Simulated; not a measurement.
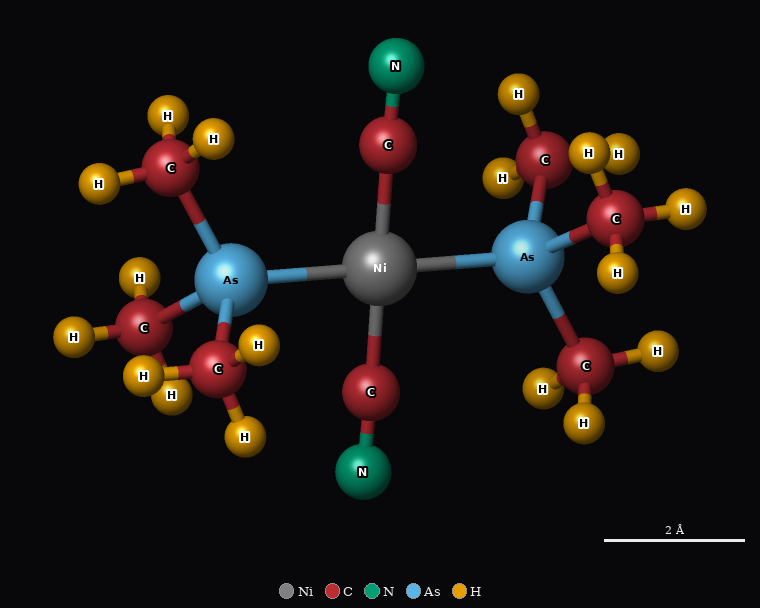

The structure (ball-and-stick view, seen at a tilt). Sticks mark near contacts. Bond lengths as drawn: As–C 1.95 Å, As–Ni 2.26 Å, C–H 1.11 Å, C–N 1.18 Å and C–Ni 1.84 Å.

Single-point calculation of C₈H₁₈As₂N₂Ni

- system: C₈H₁₈As₂N₂Ni (trans-Ni(CN)2(AsMe3)2)
- method: RKS r2SCAN-D4/def2-TZVP

The geometry comes from this level: PBE-D4/def2-SVP. Figures and captions count atoms from 1; the log counts them from 0 in places.

Input file:
```yaml
crystal:
  periodic: [false, false, false]
  atoms:
    - {symbol: Ni, position_ang: [-0.002614, -0.000392, -0.011357]}
    - {symbol: C, position_ang: [1.835573, -0.125693, -0.051886]}
    - {symbol: N, position_ang: [3.012548, -0.241656, -0.065295]}
    - {symbol: As, position_ang: [0.040239, 2.262185, -0.014623]}
    - {symbol: C, position_ang: [-1.031937, 3.075619, -1.429442]}
    - {symbol: C, position_ang: [-0.736629, 3.035436, 1.601747]}
    - {symbol: C, position_ang: [1.770521, 3.151802, -0.172061]}
    - {symbol: H, position_ang: [-1.037094, 4.178064, -1.325120]}
    - {symbol: H, position_ang: [-2.057256, 2.668550, -1.342240]}
    - {symbol: H, position_ang: [-0.610269, 2.793690, -2.412919]}
    - {symbol: H, position_ang: [-1.764131, 2.636377, 1.699694]}
    - {symbol: H, position_ang: [-0.137833, 2.723919, 2.478521]}
    - {symbol: H, position_ang: [-0.754088, 4.140525, 1.531706]}
    - {symbol: H, position_ang: [2.424135, 2.795860, 0.646098]}
    - {symbol: H, position_ang: [2.234535, 2.850972, -1.130076]}
    - {symbol: H, position_ang: [1.650779, 4.251761, -0.128418]}
    - {symbol: C, position_ang: [-1.840353, 0.125392, 0.048319]}
    - {symbol: N, position_ang: [-3.015976, 0.246218, 0.094886]}
    - {symbol: As, position_ang: [-0.042627, -2.262708, -0.002713]}
    - {symbol: C, position_ang: [0.912747, -3.049779, 1.507608]}
    - {symbol: C, position_ang: [-1.778177, -3.155520, 0.025979]}
    - {symbol: C, position_ang: [0.865641, -3.058517, -1.537441]}
    - {symbol: H, position_ang: [0.927967, -4.153793, 1.422327]}
    - {symbol: H, position_ang: [0.413173, -2.752716, 2.449199]}
    - {symbol: H, position_ang: [1.941968, -2.643340, 1.495806]}
    - {symbol: H, position_ang: [-2.331339, -2.819889, 0.923052]}
    - {symbol: H, position_ang: [-2.352425, -2.835969, -0.863724]}
    - {symbol: H, position_ang: [-1.652700, -4.255678, 0.033685]}
    - {symbol: H, position_ang: [0.339211, -2.763922, -2.465074]}
    - {symbol: H, position_ang: [1.895689, -2.654557, -1.557944]}
    - {symbol: H, position_ang: [0.880703, -4.162239, -1.448285]}
basis:
  gaussian: {orbitals: def2-TZVP, initial_orbitals: start.molden}
hamiltonian: {xc: r2scan, dispersion: d4}
scf: {omitted_lower_state_checks: [starts]}
output: {forces: true, orbitals: {seedname: orbitals}}
```

Run on 4 threads of Arm Neoverse V1, 23 GiB of memory available, shared host.

Launched with:
```bash
dft run in.yaml --threads 4 --pin off --events-out ev --progress --plain --max-ram 9574MiB
```

Log:
```
Functional definition: r2SCAN
  name "r2SCAN"
  cite "Furness, Kaplan, Ning, Perdew & Sun, J. Phys. Chem. Lett. 11, 8208 (2020) doi:10.1021/acs.jpclett.0c02405"
  cite "Furness, Kaplan, Ning, Perdew & Sun, J. Phys. Chem. Lett. 11, 9248 (2020) doi:10.1021/acs.jpclett.0c03077"
  parent r2scan
  parameter k0 = 0.174
  parameter k1 = 0.065
  parameter a1 = 4.9479
  exchange = r2scan_x(k0 = k0, k1 = k1, a1 = a1)
  correlation = r2scan_c
these checks for a lower state are left out or cut short: starts
3735 factors; their error is unknown
mean field evaluation 1: about -174295.5880 eV, gradient 1.2e1 eV
mean field evaluation 2: about -174295.8039 eV, gradient 4.2e-1 eV
mean field evaluation 4: about -174295.7455 eV, gradient 3.2e-3 eV
mean field -174295.74544688 eV, -6405.2505032732 hartree, gradient 6.2e-5 eV, S^2 0.000000; 0 other end points of the search recorded, 0 dependent functions left out
the calculation of the forces begins
reference -174295.74546777 eV, -6405.2505040410 hartree; 87, 87 occupied and 472, 472 virtual orbitals, 3735 factors
Total energy: -174296.06406625 eV, -6405.2622123191 hartree
Atom 0 at    -0.002614    -0.000392    -0.011357 Å, force    -0.001737    -0.003053    -0.011189 eV/Å
Atom 1 at     1.835573    -0.125693    -0.051886 Å, force     1.664388    -0.151672    -0.007681 eV/Å
Atom 2 at     3.012548    -0.241656    -0.065295 Å, force    -1.761951     0.172679     0.012857 eV/Å
Atom 3 at     0.040239     2.262185    -0.014623 Å, force     0.025803     0.374382     0.001419 eV/Å
Atom 4 at    -1.031937     3.075619    -1.429442 Å, force    -0.201168     0.066808    -0.242659 eV/Å
Atom 5 at    -0.736629     3.035436     1.601747 Å, force    -0.153393     0.066038     0.278075 eV/Å
Atom 6 at     1.770521     3.151802    -0.172061 Å, force     0.315247     0.082414    -0.027423 eV/Å
Atom 7 at    -1.037094     4.178064    -1.325120 Å, force     0.017034    -0.533903    -0.032300 eV/Å
Atom 8 at    -2.057256     2.668550    -1.342240 Å, force     0.496915     0.223246    -0.046703 eV/Å
Atom 9 at    -0.610269     2.793690    -2.412919 Å, force    -0.197393     0.142203     0.481292 eV/Å
Atom 10 at    -1.764131     2.636377     1.699694 Å, force     0.496953     0.212425    -0.042425 eV/Å
Atom 11 at    -0.137833     2.723919     2.478521 Å, force    -0.285749     0.156005    -0.431223 eV/Å
Atom 12 at    -0.754088     4.140525     1.531706 Å, force     0.019279    -0.535568     0.013296 eV/Å
Atom 13 at     2.424135     2.795860     0.646098 Å, force    -0.323320     0.188268    -0.388811 eV/Å
Atom 14 at     2.234535     2.850972    -1.130076 Å, force    -0.230446     0.156903     0.456328 eV/Å
Atom 15 at     1.650779     4.251761    -0.128418 Å, force     0.034227    -0.533323    -0.018813 eV/Å
Atom 16 at    -1.840353     0.125392     0.048319 Å, force    -1.658744     0.168619     0.076704 eV/Å
Atom 17 at    -3.015976     0.246218     0.094886 Å, force     1.758504    -0.186518    -0.072168 eV/Å
Atom 18 at    -0.042627    -2.262708    -0.002713 Å, force    -0.024072    -0.374059    -0.000032 eV/Å
Atom 19 at     0.912747    -3.049779     1.507608 Å, force     0.181187    -0.064481     0.259136 eV/Å
Atom 20 at    -1.778177    -3.155520     0.025979 Å, force    -0.316123    -0.083354     0.006051 eV/Å
Atom 21 at     0.865641    -3.058517    -1.537441 Å, force     0.174431    -0.068961    -0.262775 eV/Å
Atom 22 at     0.927967    -4.153793     1.422327 Å, force    -0.020169     0.534883     0.021921 eV/Å
Atom 23 at     0.413173    -2.752716     2.449199 Å, force     0.236338    -0.149166    -0.461956 eV/Å
Atom 24 at     1.941968    -2.643340     1.495806 Å, force    -0.497749    -0.219446     0.010696 eV/Å
Atom 25 at    -2.331339    -2.819889     0.923052 Å, force     0.274459    -0.176022    -0.427275 eV/Å
Atom 26 at    -2.352425    -2.835969    -0.863724 Å, force     0.283714    -0.167290     0.423292 eV/Å
Atom 27 at    -1.652700    -4.255678     0.033685 Å, force    -0.036917     0.533399    -0.004274 eV/Å
Atom 28 at     0.339211    -2.763922    -2.465074 Å, force     0.249326    -0.148023     0.455226 eV/Å
Atom 29 at     1.895689    -2.654557    -1.557944 Å, force    -0.498777    -0.218021     0.005018 eV/Å
Atom 30 at     0.880703    -4.162239    -1.448285 Å, force    -0.020094     0.534587    -0.023604 eV/Å
Dipole moment:     0.001607    -0.002317    -0.011043 e Å
Checks for a lower state left out: starts
```

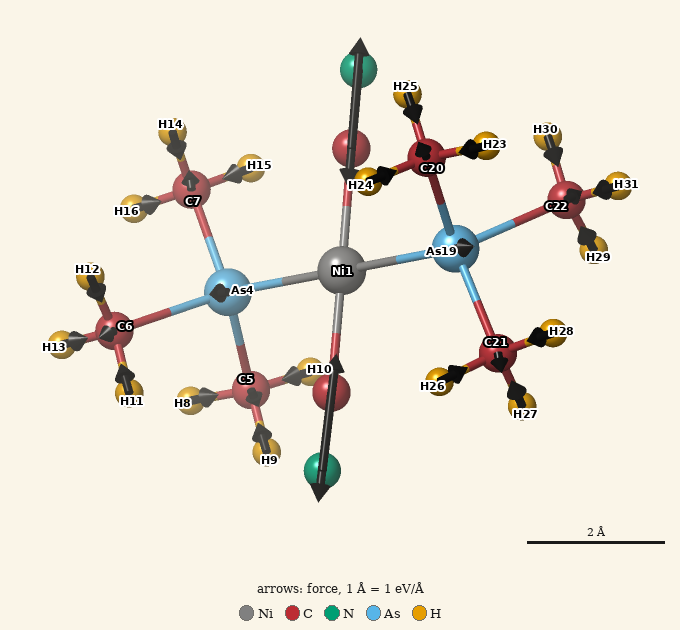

Forces on the atoms as black arrows (ball-and-stick view, seen at a tilt; atoms are numbered from 1 in the order of the input); the smallest are left out. The largest act on N3, N18 (1.77 eV/Å); C2, C17 (1.67 eV/Å); H9 (0.55 eV/Å); H10, H11, H12, H14, H24, H25 and 2 more (0.54 eV/Å), among others. The geometry is not a stationary point of this energy.

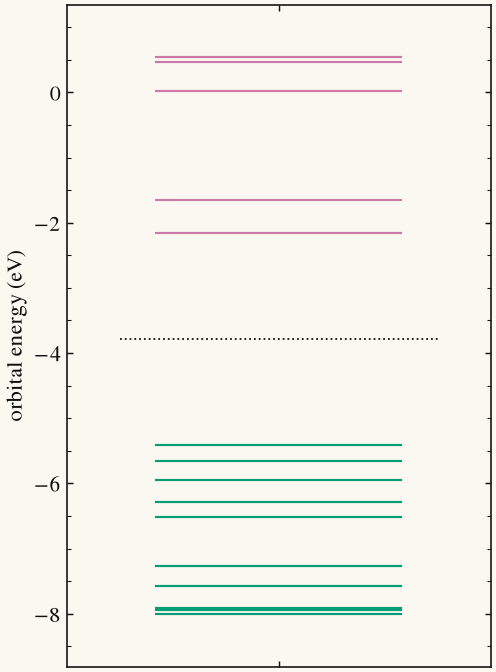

Orbital energies near the frontier; the dotted line parts filled from empty levels, and levels within 0.02 eV of each other stand side by side. Highest filled −5.40 eV, lowest empty −2.16 eV, 3.24 eV apart.

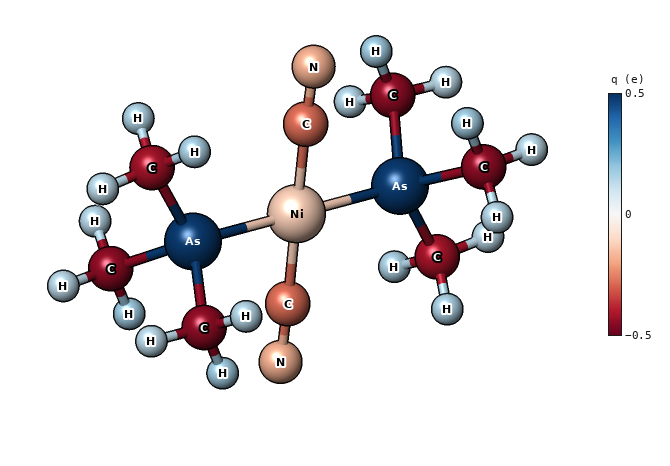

Mulliken charges, as the colour of each atom (ball-and-stick view, seen at a tilt). By element: Ni −0.12, C −0.44 to −0.28, N −0.17, As +0.48 and H +0.13 to +0.18 e.

Key numbers:

```json
{"quantity": "outcome", "value": "converged"}
{"quantity": "total energy", "value": "−174296.0641 eV"}
{"quantity": "mean-field energy", "value": "−174295.7455 eV"}
{"quantity": "dispersion energy", "value": "−0.3186 eV"}
{"quantity": "SCF solution under orbital rotations", "value": "stable"}
{"quantity": "HOMO", "value": "−5.40 eV"}
{"quantity": "LUMO", "value": "−2.16 eV"}
{"quantity": "largest force (length of the vector)", "value": "1.770 eV/Å"}
{"quantity": "dipole moment", "value": "0.05 D"}
{"quantity": "wall time", "value": "52 s (CPU time 3.3 min)"}
{"quantity": "peak memory", "value": "2.2 GiB"}
```
